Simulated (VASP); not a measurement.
# Atomic motion in the optical modes of P

P in the orthorhombic space group Cmce. Drawn are three of the zone-centre modes. The arrows give direction and relative size of each atom's displacement. Modes computed with PBEsol+D3(BJ) in VASP, at the computed lattice constants.

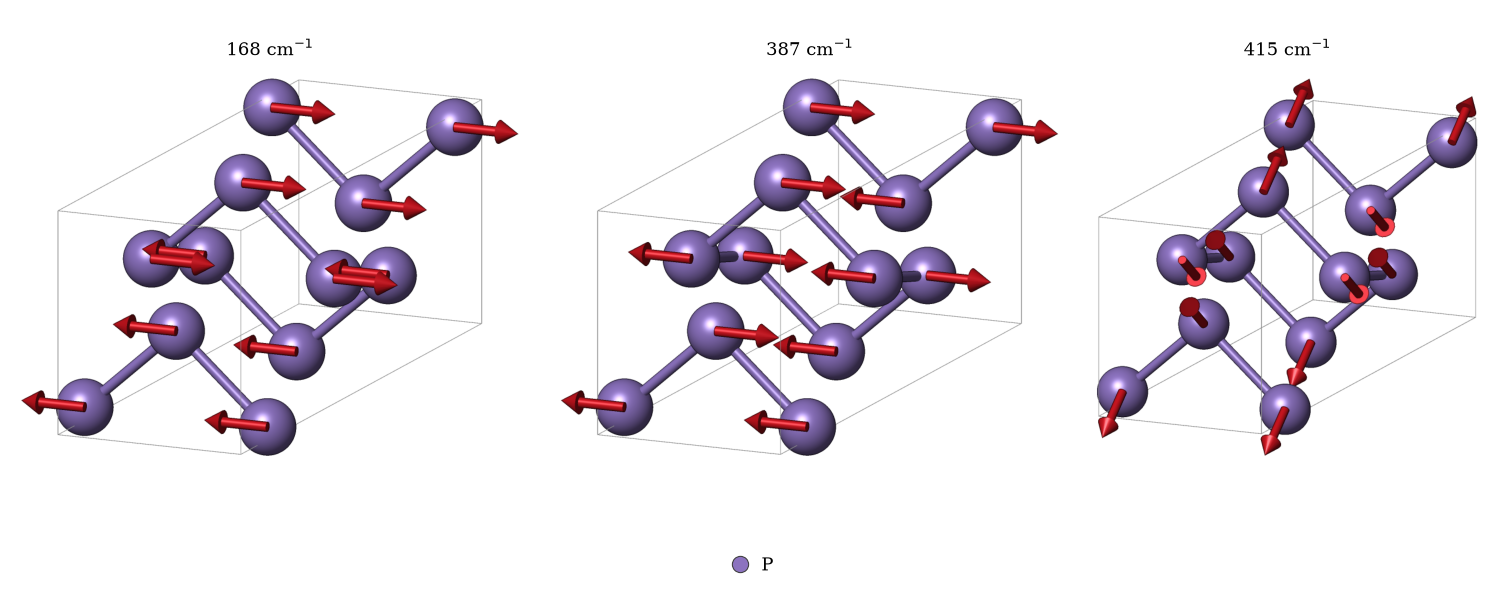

- The mode at 168 cm⁻¹.
- The mode at 387 cm⁻¹.
- The mode at 415 cm⁻¹.

The run (VASP, finite displacements, PBEsol+D3(BJ), P, 4 atoms, k-mesh 10×10×8, cutoff 450 eV) took 4.4 min on 8 MPI ranks of Intel Xeon Platinum 8259CL at 2.50GHz (Skylake/Cascade Lake), shared host.
